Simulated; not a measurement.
# From LDA to G0W0: SnS2 (P6_3mc), part 2 of 2

Aim: the quasiparticle gap of SnS2 (P6_3mc), starting from LDA.

LDA, then G0W0 on it, plane waves, PAW. Known limits of the many-body steps: finite bands, screening cutoff and k mesh; no spin-orbit coupling in G0W0.

So far. Step 2 (The LDA band structure): Over mesh and path the gap is 1.213 eV, from k = (0.133, 0.133, 0.000) to k = (0.500, 0.000, 0.000). The least direct gap found is 1.438 eV, at k = (0.500, 0.000, 0.000). On the 12×12×2 mesh alone the same run gives 1.228 eV, so that mesh misses an edge of LDA: 1.228 − 1.213 = +0.015 eV.

## (3) The quasiparticle correction

G0W0 replaces the xc potential by a self-energy built once from the orbitals of the start. Levels are corrected in the window of bands that the input names, at points of the mesh.

This step: G0W0 on LDA, plane waves, PAW.

The input, input.yaml:

```yaml
crystal:
  lattice:
    - [3.6758468805, 0.0, 0.0]
    - [-1.8379234402, 3.1833767789, 0.0]
    - [0.0, 0.0, 12.33894862]
  atoms:
    - { symbol: Sn, position: [0.33333333, 0.66666667, 0.62501007] }
    - { symbol: Sn, position: [0.66666667, 0.33333333, 0.12501007] }
    - { symbol: S, position: [0.66666667, 0.33333333, 0.74340412] }
    - { symbol: S, position: [0.33333333, 0.66666667, 0.24340412] }
    - { symbol: S, position: [0.0, 0.0, 0.00658781] }
    - { symbol: S, position: [0.0, 0.0, 0.50658781] }
kpoints:
  mp_grid: { grid: [12, 12, 2] }
hamiltonian:
  xc: lda
  pseudopotentials: { kind: paw, source: dft }
scf:
  occupations: { method: fixed }
gw:
  n_empty_bands: 485
  ecut_chi: 130.0
  qp_bands: [v2, c2]
  qp_kpoints: band_edges
  screening: { model: contour_deformation }
```

Run with:

```console
$ dft run input.yaml --threads 16 --pin off --max-ram 82944MiB --backend cuda --events-out ev --progress --plain --runs-dir out --devices 1 --max-vram 78GiB
```

Numbers of over 12 decimals in the logs are rounded to 6 here.

What it wrote:

```text
GPUs: using 1 of 1 available (devices: 1).
[...]
Crystal: 6 atoms, lattice volume = 144.386 Å³
Basis set: ecut = 640 eV, 5361 PW (Γ)
Bands: 41, of which v1, the nominal top of the filled ones, is band 34 counted from 1 (33 counted from 0)
Symmetry: 12 space group operations
[...]
k-points: 38 of 288
[...]
SCF iter   1: F=—  HF=-22641.895457 eV  |F-HF|=—  |Δ(HF+E_count)|=         —  Δρ=3.14e-2  dr2=2.02e0  ethr=3.10e-3  ⟨swp⟩=5.0  Hψ=5482  notcnv=0  defer=190
[...]
SCF iter   9: F=-22641.286353 eV  HF=-22641.286353 eV  |F-HF|=1.70e-9  |Δ(HF+E_count)|=   4.36e-8  Δρ=2.00e-6  dr2=1.03e-8  ethr=1.47e-10  ⟨swp⟩=11.9  Hψ=6037  notcnv=0
SCF 1 converged in 9 iterations: F = -22641.286353 eV  dr2 = 1.03e-8
[...]
NSCF: frozen V_eff on 38 k-points, pencils in batches of 32, up to order 164
the band table was solved once the SCF had ended and its energy, with any forces and stress, was formed, with the checks that follow a solve (6757 applications of the Hamiltonian). They found nothing against the state; the energy, forces and stress were not computed again (output.eigenvalues in the input reference)
concurrent solve slots: 13 of 16 are kept, ahead of what memory takes: no pass of the eigensolver takes more rounds on 13
[...]
NSCF: frozen V_eff on 38 k-points
G₀W₀ screening: q 1/38
[... further progress lines ...]
SCF converged after 9 iterations
[...]
22    36      8.0250   -11.0018    -3.5230   -15.0675  0.7638     8.5718     8.5676  root
    23    33      5.8127   -17.8685     1.9857   -15.4277  0.7268     5.3525     5.3576  root
    23    34      5.8127   -17.8685     1.9857   -15.4277  0.7268     5.3525     5.3576  root
    23    35      7.9437   -11.0837    -3.4273   -15.0332  0.7642     8.4695     8.4660  root
    23    36      7.9437   -11.0837    -3.4273   -15.0332  0.7642     8.4695     8.4660  root
    24    33      5.5321   -17.5501     2.1222   -14.9622  0.7226     5.0599     5.0663  root
    24    34      6.1884   -18.2548     2.0483   -15.7183  0.7296     5.6951     5.7003  root
    24    35      8.8207   -11.7108    -3.7586   -16.0504  0.7510     9.4085     9.4017  root
    24    36      9.0272   -11.8506    -3.8883   -16.3285  0.7458     9.6252     9.6167  root
    25    33      6.0092   -18.1144     2.0546   -15.5803  0.7281     5.5243     5.5297  root
    25    34      6.0092   -18.1144     2.0546   -15.5803  0.7281     5.5243     5.5297  root
    25    35      8.9254   -11.7909    -3.8247   -16.2017  0.7484     9.5190     9.5115  root
    25    36      8.9254   -11.7909    -3.8247   -16.2017  0.7484     9.5190     9.5115  root
    26    33      5.6861   -17.7262     2.1707   -15.0674  0.7234     5.1913     5.1980  root
    26    34      6.0700   -18.1081     2.0706   -15.5494  0.7281     5.5763     5.5818  root
    26    35      8.6117   -11.4787    -3.6851   -15.7324  0.7537     9.1863     9.1802  root
    26    36      8.8501   -11.6684    -3.8091   -16.0525  0.7480     9.4322     9.4250  root
    27    33      6.0057   -18.1317     2.0726   -15.5748  0.7275     5.5159     5.5214  root
    27    34      6.0057   -18.1317     2.0726   -15.5748  0.7275     5.5159     5.5214  root
    27    35      8.7375   -11.5909    -3.7513   -15.9151  0.7507     9.3169     9.3103  root
    27    36      8.7375   -11.5909    -3.7513   -15.9151  0.7507     9.3169     9.3103  root
    28    33      5.7538   -17.8654     2.1362   -15.2456  0.7238     5.2640     5.2702  root
    28    34      5.9030   -17.9872     2.1212   -15.3763  0.7257     5.4073     5.4133  root
    28    35      8.3872   -11.2321    -3.5899   -15.3699  0.7576     8.9402     8.9351  root
    28    36      8.5920   -11.4415    -3.7194   -15.7280  0.7527     9.1652     9.1590  root
    29    33      5.8795   -17.9677     2.0909   -15.3948  0.7259     5.3918     5.3976  root
    29    34      5.8795   -17.9677     2.0909   -15.3948  0.7259     5.3918     5.3976  root
    29    35      8.5031   -11.3831    -3.6508   -15.5903  0.7548     9.0650     9.0594  root
    29    36      8.5031   -11.3831    -3.6508   -15.5903  0.7548     9.0650     9.0594  root
    30    33      5.7879   -17.9884     2.1073   -15.4028  0.7242     5.3037     5.3097  root
    30    34      5.8449   -18.0211     2.1517   -15.3775  0.7244     5.3468     5.3531  root
    30    35      8.3025   -11.1422    -3.5438   -15.2210  0.7591     8.8420     8.8375  root
    30    36      8.4694   -11.3583    -3.6895   -15.6172  0.7546     9.0446     9.0387  root
    31    33      5.7462   -17.7560     2.0966   -15.1837  0.7244     5.2645     5.2706  root
    31    34      5.7462   -17.7560     2.0966   -15.1837  0.7244     5.2645     5.2706  root
    31    35      8.4050   -11.3304    -3.6034   -15.4822  0.7562     8.9586     8.9534  root
    31    36      8.4050   -11.3304    -3.6034   -15.4822  0.7562     8.9586     8.9534  root
    32    33      5.8107   -17.9183     2.1405   -15.2893  0.7245     5.3160     5.3222  root
    32    34      5.8672   -17.8729     2.1245   -15.2600  0.7252     5.3727     5.3788  root
    32    35      8.6886   -11.4377    -3.7515   -15.7675  0.7509     9.2734     9.2669  root
[...]
34    33      5.6748   -17.7853     2.1905   -15.1069  0.7215     5.1803     5.1870  root
    34    34      5.8503   -18.0320     2.1038   -15.4467  0.7249     5.3630     5.3688  root
    34    35      8.6900   -11.3337    -3.7605   -15.6680  0.7510     9.2702     9.2638  root
    34    36      8.7744   -11.4645    -3.7896   -15.8275  0.7486     9.3545     9.3477  root
    35    33      5.7355   -17.8410     2.1532   -15.2025  0.7230     5.2438     5.2502  root
    35    34      5.7355   -17.8410     2.1532   -15.2025  0.7230     5.2438     5.2502  root
    35    35      8.6947   -11.2478    -3.7600   -15.5793  0.7516     9.2725     9.2661  root
    35    36      8.6947   -11.2478    -3.7600   -15.5793  0.7516     9.2725     9.2661  root
    36    33      5.4742   -17.5491     2.2292   -14.8399  0.7180     4.9867     4.9943  root
    36    34      5.8721   -18.0915     2.0931   -15.5189  0.7251     5.3869     5.3926  root
    36    35      8.7947   -11.3520    -3.8163   -15.7469  0.7487     9.3803     9.3733  root
    36    36      8.7947   -11.3520    -3.8163   -15.7469  0.7487     9.3803     9.3733  root
```

Elapsed: 4.7 min, on 1 × NVIDIA GB200 (shared by 2 runs) with 16 threads of Arm Neoverse V2, shared host; peak memory 4.8 GiB; 12 min of CPU time.

Numbers from this step:

* bands summed: 519
* RPA ε∞ on this mesh (eigenvalues): 5.001, 8.022, 8.022
* plane waves in the screening matrix: 497
* q-points in the mesh: 288
* G0W0 gap over the corrected points: 2.151 eV
* k of the valence top: 0, 0.1667, 0
* k of the conduction bottom: 0, -0.5, 0
* starting gap on the mesh: 1.230 eV
* Z at the valence top: 0.7340
* Z at the conduction bottom: 0.7721
* least direct G0W0 gap over the corrected points: 2.374 eV

Over 37 of 38 irreducible mesh points the G0W0 gap is 2.151 eV, from k = (0.000, 0.167, 0.000) to k = (0.000, -0.500, 0.000). The LDA gap of this run on the mesh is 1.230 eV. Other states bound it: the two that bound the G0W0 gap lie 1.238 eV apart in LDA, so state for state the correction is 2.151 − 1.238 = +0.913 eV, while gap against gap it is 2.151 − 1.230 = +0.921 eV. The start of this run differs from the step before in files (soft_2 PAW and hard PAW) and plane-wave cutoff (420 eV and 640 eV).

Labels follow the order of the start: v1 is the top filled band, c1 the lowest empty one; levels that stay degenerate share a row, the window can cut a multiplet, doubted levels are not marked in this list, bands outside the window were not corrected, and the list may be a part of the corrected levels. Levels before and after the correction, in eV, zero at the valence-band top of each column:

|  | conduction bottom | valence top |
| --- | --- | --- |
| Kohn-Sham | 1.23 | 0.00 |
| G0W0 | 2.15 | 0.00 |

|  | level | occupation | energy (eV) |
| --- | --- | --- | --- |
| Kohn-Sham | (0 0.167 0) v2 | 2 | -0.050 |
| Kohn-Sham | (0 0.167 0) v1 | 2 | -0.008 |
| Kohn-Sham | (0 0.167 0) c1 | 0 | 2.707 |
| Kohn-Sham | (0 0.167 0) c2 | 0 | 2.826 |
| Kohn-Sham | (0 -0.5 0) v2 | 2 | -0.291 |
| Kohn-Sham | (0 -0.5 0) v1 | 2 | -0.209 |
| Kohn-Sham | (0 -0.5 0) c1 | 0 | 1.230 |
| Kohn-Sham | (0 -0.5 0) c2 | 0 | 1.533 |
| G0W0 | (0 0.167 0) v2 | 2 | -0.140 |
| G0W0 | (0 0.167 0) v1 | 2 | 0.000 |
| G0W0 | (0 0.167 0) c1 | 0 | 3.695 |
| G0W0 | (0 0.167 0) c2 | 0 | 3.822 |
| G0W0 | (0 -0.5 0) v2 | 2 | -0.378 |
| G0W0 | (0 -0.5 0) v1 | 2 | -0.224 |
| G0W0 | (0 -0.5 0) c1 | 0 | 2.151 |
| G0W0 | (0 -0.5 0) c2 | 0 | 2.476 |

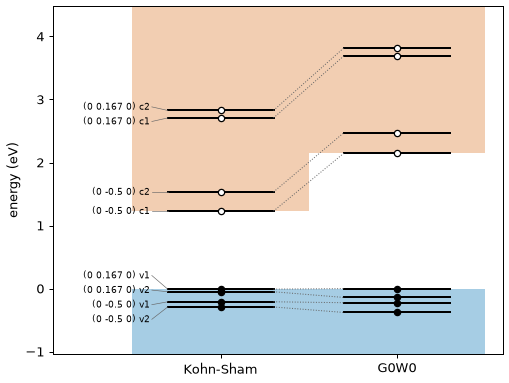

Levels before and after the correction. Shaded: valence and conduction bands. Filled marks are occupied levels, open marks empty ones.

The parts of the quasiparticle energy for the two states that bound the G0W0 gap, in eV on the run's own scale (QP = start + Σx + Σc − Vxc, with Σc at the quasiparticle energy):

| edge | k | band | start | Σx | Σc | Vxc | Z | QP |
| --- | --- | --- | --- | --- | --- | --- | --- | --- |
| valence top | (0.000, 0.167, 0.000) | 34 | 6.182 | −18.199 | 1.688 | −16.108 | 0.734 | 5.779 |
| conduction bottom | (0.000, -0.500, 0.000) | 35 | 7.420 | −10.462 | −3.302 | −14.274 | 0.772 | 7.930 |

## (4) Side by side

Each gap is the least one over the points named; times are wall times on shared hosts, not benchmarks. A G0W0 time includes the run's own self-consistent start. Symmetry makes (0.500, 0.000, 0.000) and (0.000, -0.500, 0.000) one point.

| level | mesh | files, cutoff | bands summed, screening | points | gap (eV) | valence top | conduction bottom | least direct gap (eV) | time |
| --- | --- | --- | --- | --- | --- | --- | --- | --- | --- |
| LDA | 12×12×2 | soft_2 PAW, 420 eV | - | mesh and path | 1.213 | (0.133, 0.133, 0.000) | (0.500, 0.000, 0.000) | 1.438 | 1.4 s |
| G0W0@LDA | 12×12×2 | hard PAW, 640 eV | 519, 130 eV | 37 of 38 irreducible mesh points | 2.151 | (0.000, 0.167, 0.000) | (0.000, -0.500, 0.000) | 2.374 | 4.7 min |

## (5) Outcome

- LDA gap over mesh and path: 1.213 eV, from k = (0.133, 0.133, 0.000) to k = (0.500, 0.000, 0.000)
- G0W0@LDA gap over 37 of 38 irreducible mesh points: 2.151 eV, from k = (0.000, 0.167, 0.000) to k = (0.000, -0.500, 0.000)
- GW settings: 12×12×2 mesh, 485 empty bands, screening to 130 eV, hard PAW files
- known limits: finite bands, screening cutoff and k mesh; no spin-orbit coupling in G0W0

In words: Over 37 of 38 irreducible mesh points the G0W0 gap is 2.151 eV, from k = (0.000, 0.167, 0.000) to k = (0.000, -0.500, 0.000). The LDA gap of this run on the mesh is 1.230 eV. Other states bound it: the two that bound the G0W0 gap lie 1.238 eV apart in LDA, so state for state the correction is 2.151 − 1.238 = +0.913 eV, while gap against gap it is 2.151 − 1.230 = +0.921 eV. The valence state moves by 5.779 − 6.182 = −0.403 eV and the conduction state by 7.930 − 7.420 = +0.510 eV, on the run's own scale; how far single levels stand from their limit in bands is not shown. Over mesh and path, LDA puts the valence top at k = (0.133, 0.133, 0.000), where no G0W0 correction was computed. The G0W0 gap over the whole zone is therefore not known from this run; at its settings it can only be equal to or under the 2.151 eV found, and no correction is carried over from another point. For the start itself the gap is 1.213 eV over mesh and path and 1.230 eV on the mesh of the G0W0 run, in runs that differ in files (soft_2 PAW and hard PAW) and plane-wave cutoff (420 eV and 640 eV). No second run with other bands and screening cutoff is shown, so the distance to the basis limit is not known. The G0W0 runs are scalar-relativistic. No pair of G0W0 runs that differ in the mesh alone is shown (12×12×2 is a supercell whose nearest images lie 25 Å apart), so the error from the mesh is not known here. G0W0 is shown with one set of atomic data (hard PAW), so the error from the files is not known here.

[Paths, hosts, dates, memory and timing lines, banners, echoed tables and standing remarks are left out of the program output.]

[Logs are printed without paths, hosts, clocks, repeated set-up lines and the standing remarks that a program may print on its own settings, such as how far it seeks lower states.]

[Runs of the session that timed out or met a known fault of the program may be left out.]

[Cells called generated may have been cut or substituted from an entry of the Crystallography Open Database or the Materials Project.]

[Hosts, paths, dates, database ids (printed as entryN), source tags and the programs' standing remarks are cut or masked in the printed files.]

[Where an RPA ε∞ is given, it is that of the G0W0 mesh and is not shown converged in it. Names of k-points follow the symmetry that the program found, which can be lower than the space group named. Band edges on a path are those of the sampled points; other points can move an edge, and change direct to indirect where valleys lie close.]

[Hybrid gaps are those of their k-mesh and are not shown converged in it.]
